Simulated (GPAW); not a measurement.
# A resonance of the Se K edge of MoSe2 (R3m) against bond length

The cell was scaled uniformly, with the atoms at fixed fractional places, and the Se K spectrum of atom 2 (3 Mo at 2.49 Å (pyramidal, site symmetry 3m) at V × 1) was computed each time (GPAW, LDA, full core hole (charged cell), 9-atom cell with 5.7 Å between holes, 5×5×4 k points, dipole transitions, Gaussian full width 2.33 eV up to 4 eV, rising linearly to 3.5 eV at 25 eV). One of the maxima over 12 eV that can be followed through the series is drawn at random; its energy counts from each run's own zero, the lowest empty level, and is refined by a parabola through three grid points.

| volume | nearest distance R (Å) | maximum (eV) |
| --- | --- | --- |
| V × 0.94 | 2.444 | 19.96 |
| V × 0.97 | 2.470 | ? |
| V × 1 | 2.495 | 19.40 |
| V × 1.03 | 2.519 | 19.17 |
| V × 1.06 | 2.544 | 18.97 |

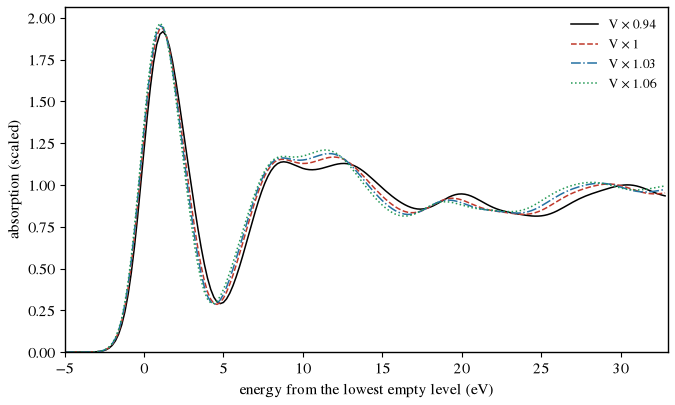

The spectra of the runs whose value is given.

Question: A scattering resonance should follow E = a + b/R². Fit this to the given rows and predict the maximum at V × 0.97.

With x = 1/R²: 0.16742, 0.16064, 0.15760 and 0.15451 Å⁻², mean 0.16004; the mean of E is 19.375 eV. Σ(x − x̄)(E − Ē) = 0.007072 and Σ(x − x̄)² = 9.136e-05, so b = 77.4 eV Å² and a = 19.375 − 77.4 × 0.16004 = 6.99 eV. The line passes the given rows within 0.02 eV. At R = 2.470 Å, x = 0.16391 and E = 19.67 eV. The run gives 19.67 eV: the interpolation misses by +0.00 eV, against a total move of 0.99 eV over the series. The offset a shouldn't be read as the rule's energy origin: the zero itself moves with volume. Over so small a range of R any smooth trend fits this form. The script folds with a Gaussian, whereas the core hole's own line is a Lorentzian, so the onset is too steep and the first peak too high. The crystal has 2 inequivalent Se sites and not all are shown here, while a measurement adds them all.

Measured cost of this study's runs, whether or not they are used above (GPAW, LDA, MoSe2, cutoff 430 eV), all on 4 MPI ranks of Arm Neoverse V2, shared host:

| run | atoms | k-mesh | spectrum's k-mesh | empty bands | core hole | wall time |
| --- | --- | --- | --- | --- | --- | --- |
| SCF | 3 | 9×9×9 | – | – | – | 78 s |
| core-level spectrum | 9 | 4×4×3 | 5×5×4 | 126 | FCH | 2.6 min |
| core-level spectrum | 9 | 4×4×3 | 5×5×4 | 120 | FCH | 2.3 min |
| core-level spectrum | 9 | 4×4×3 | 5×5×4 | 123 | FCH | 2.4 min |
| core-level spectrum | 9 | 4×4×3 | 5×5×4 | 129 | FCH | 2.7 min |
| core-level spectrum | 9 | 4×4×3 | 5×5×4 | 133 | FCH | 2.8 min |

[Hosts, paths, dates, database ids (printed as entryN), source tags and the programs' standing remarks are cut or masked in the printed files.]

[Lists of maxima count a maximum above −3 eV only where it reaches 4 % of the highest in the window and stands out from its surroundings by 2 % of it (1.5 % where it reaches 55 %); shoulders and weaker maxima are passed over, and of the rest the first, up to two pre-edge ones and the few strongest are named.]
